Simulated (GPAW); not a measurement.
# BaTiO₃: electron bands

BaTiO₃ (space group Pm3̄m, No. 221); a = 4.006 Å. The plot shows bands taken from a PBE calculation by GPAW (a plane-wave cutoff of 600 eV). Dots are the computed points. Zero is the top of the valence band.

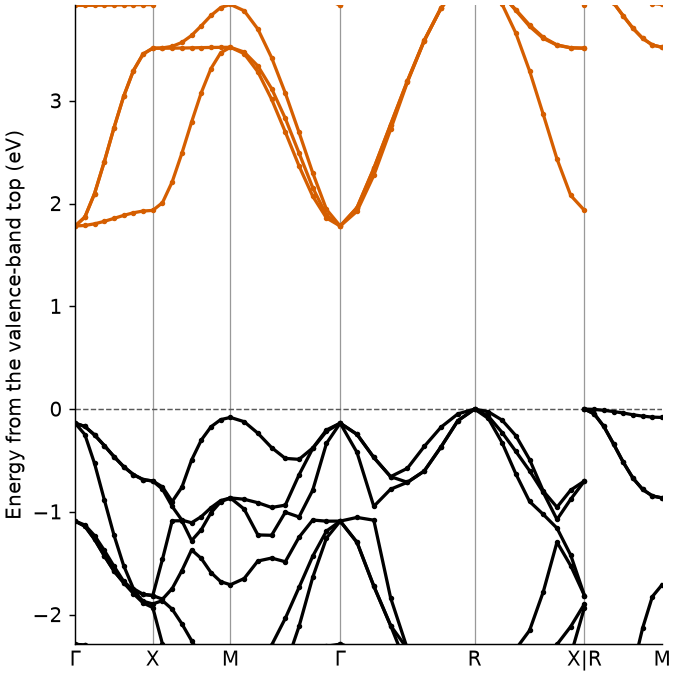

On the lines shown, the highest filled state is at R, the lowest empty one at Γ. The gap between them is 1.78 eV and indirect; the smallest vertical gap is 1.92 eV, at Γ. Gaps from PBE tend to fall short of measured ones, often by a third or more. Spin–orbit coupling isn't included.

| point | highest filled (eV) | lowest empty (eV) | difference (eV) |
| --- | --- | --- | --- |
| Γ | −0.14 | 1.78 | 1.92 |
| X | −0.70 | 1.93 | 2.63 |
| M | −0.08 | 3.52 | 3.60 |
| R | 0.00 | 4.18 | 4.18 |

Some of these levels lie outside the frame of the plot.

Wall times in the study that this comes from, which may hold more runs than are used here (GPAW, PBE, BaTiO3, 5 atoms, cutoff 600 eV), all on 4 MPI ranks of Arm Neoverse V1, shared host:

| run | k-mesh | wall time |
| --- | --- | --- |
| SCF | 6×6×6 | 11 s |
| bands | – | 14 s |

Each time is that of one step. Some steps read the files of earlier runs, which need not all be listed here.
